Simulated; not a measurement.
# Formation energies of native defects in HfO₂

Native defects in HfO₂ (P2₁/c): an O vacancy (V_O(1)); an O interstitial (O_i), placed in a void with 6 neighbours; an O vacancy (V_O(2)). All were run with r²SCAN. Each line is the lowest formation energy of one defect, its slope the charge, its dots the transition levels.

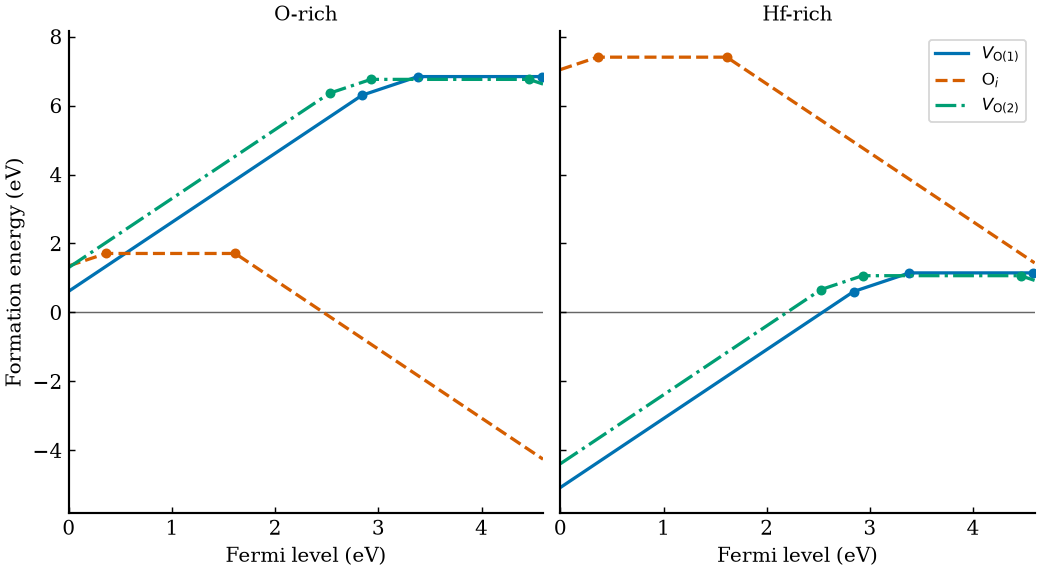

Under O-rich conditions the cheapest of these three at the valence edge is V_O(1) (+2, 0.62 eV) and at the conduction edge O_i (−2, −4.26 eV). Under Hf-rich conditions the cheapest of these three at the valence edge is V_O(1) (+2, −5.08 eV) and at the conduction edge V_O(2) (−1, 0.93 eV). Antisites weren't run.

| defect | charge states | transition levels above the valence edge (eV) |
| --- | --- | --- |
| V_O(1) | +2 to −1 | +2/+1 at 2.84, +1/0 at 3.38 and 0/−1 at 4.58 |
| O_i | +1 to −2 | +1/0 at 0.36 and 0/−2 at 1.61 |
| V_O(2) | +2 to −1 | +2/+1 at 2.53, +1/0 at 2.93 and 0/−1 at 4.46 |

Charged states carry finite-size corrections of up to 0.24 eV. Levels within about 0.2 eV of a band edge can't be told from shallow ones in a cell of 96 atoms. Where a line runs below zero the crystal would take up the defect until the Fermi level has moved. The gap is 4.60 eV in r²SCAN, as a rule still less than the measured one. Compounds other than the host aren't considered in these limits.

Unless a measurement is named, the values are calculated.

Measured cost of this study's runs, whether or not they are used above, on shared hosts:

| run | level | formula | atoms | charge | k-mesh | cutoff | hardware | runs | wall time |
| --- | --- | --- | --- | --- | --- | --- | --- | --- | --- |
| SCF | r2SCAN | HfO2 | 12 to 24 | 0 | 2×4×4 to 6×6×6 | 500 eV | 10 threads of AMD EPYC 7R13 (Zen 3) | 2 | 7.5 to 9.3 s each |
| SCF | r2SCAN | HfO2 | 96 | 0 | 1×1×1 | 500 eV | 1 × NVIDIA H100 80GB HBM3 with 10 threads of AMD EPYC 7R13 (Zen 3) | 1 | 2.9 s |
| relaxation of atoms | r2SCAN | HfO2; Hf32O63 | 95 to 96 | 0 to +2 | 1×1×1 | 500 eV | 1 × NVIDIA H100 80GB HBM3 with 10 threads of AMD EPYC 7R13 (Zen 3) | 4 | 4.5 to 14 s each |
| relaxation of atoms | r2SCAN, spin-polarised | Hf32O63 | 95 | -1 to +1 | 1×1×1 | 500 eV | 1 × NVIDIA H100 80GB HBM3 with 10 threads of AMD EPYC 7R13 (Zen 3) | 2 | 20 to 22 s each |
| relaxation of atoms | r2SCAN | HfO2 | 24 | 0 | 1×2×2 | 500 eV | 10 threads of AMD EPYC 7R13 (Zen 3) | 1 | 7.2 s |
| SCF and bands | r2SCAN | HfO2 | 12 | 0 | 6×6×6 | 500 eV | 10 threads of AMD EPYC 7R13 (Zen 3) | 2 | 27 to 28 s each |
| SCF and fields at the nuclei, from a saved state | r2SCAN, spin-polarised | Hf32O63 | 95 | -1 to +1 | 2×2×2 | 500 eV | 1 × NVIDIA H100 80GB HBM3 with 10 threads of AMD EPYC 7R13 (Zen 3) | 2 | 27 s each |
| SCF, from a saved state | r2SCAN | Hf32O63 | 95 | 0 to +2 | 2×2×2 | 500 eV | 1 × NVIDIA H100 80GB HBM3 with 10 threads of AMD EPYC 7R13 (Zen 3) | 5 | 5.7 to 12 s each |
| place-levels (post-processing) | r2SCAN | Hf32O63 | 95 | 0 | – | – | 10 threads of AMD EPYC 7R13 (Zen 3) | 1 | 0.49 s |
| cell relaxation | r2SCAN | HfO2 | 12 | 0 | 6×6×6 | 500 eV | 1 × NVIDIA GB200 (shared by up to 2 runs) with 32 threads of Arm Neoverse V2 | 2 | 7.9 to 8.4 s each |
| SCF | r2SCAN | HfO2 | 12 to 96 | 0 | 1×1×1 to 6×6×6 | 500 eV | 1 × NVIDIA GB200 (shared by up to 2 runs) with 32 threads of Arm Neoverse V2 | 6 | 1.8 to 2.4 s each |
| relaxation of atoms | r2SCAN | HfO2; Hf32O65; Hf32O63 | 24 to 97 | -2 to +2 | 1×1×1 to 1×2×2 | 500 eV | 1 × NVIDIA GB200 (shared by up to 2 runs) with 32 threads of Arm Neoverse V2 | 10 | 2.1 to 31 s each |
| relaxation of atoms | r2SCAN, spin-polarised | Hf32O65; Hf32O63 | 95 to 97 | -2 to +1 | 1×1×1 | 500 eV | 1 × NVIDIA GB200 (shared by up to 2 runs) with 32 threads of Arm Neoverse V2 | 6 | 14 to 35 s each |
| SCF and bands | r2SCAN | HfO2 | 12 | 0 | 6×6×6 | 500 eV | 1 × NVIDIA GB200 (shared by up to 2 runs) with 32 threads of Arm Neoverse V2 | 4 | 5.6 to 9.2 s each |
| SCF, from a saved state | r2SCAN | Hf32O65; Hf32O63 | 95 to 97 | -2 to +2 | 2×2×2 | 500 eV | 1 × NVIDIA GB200 (shared by up to 2 runs) with 32 threads of Arm Neoverse V2 | 11 | 4.9 to 7.5 s each |
| SCF and fields at the nuclei, from a saved state | r2SCAN, spin-polarised | Hf32O65; Hf32O63 | 95 to 97 | -2 to +1 | 2×2×2 | 500 eV | 1 × NVIDIA GB200 (shared by up to 2 runs) with 32 threads of Arm Neoverse V2 | 6 | 16 to 19 s each |
| place-levels (post-processing) | r2SCAN | Hf32O65; Hf32O63 | 95 to 97 | 0 | – | – | 32 threads of Arm Neoverse V2 | 2 | 0.5 to 0.66 s each |

Each time is that of one step. Some steps read the files of earlier runs, which need not all be listed here.
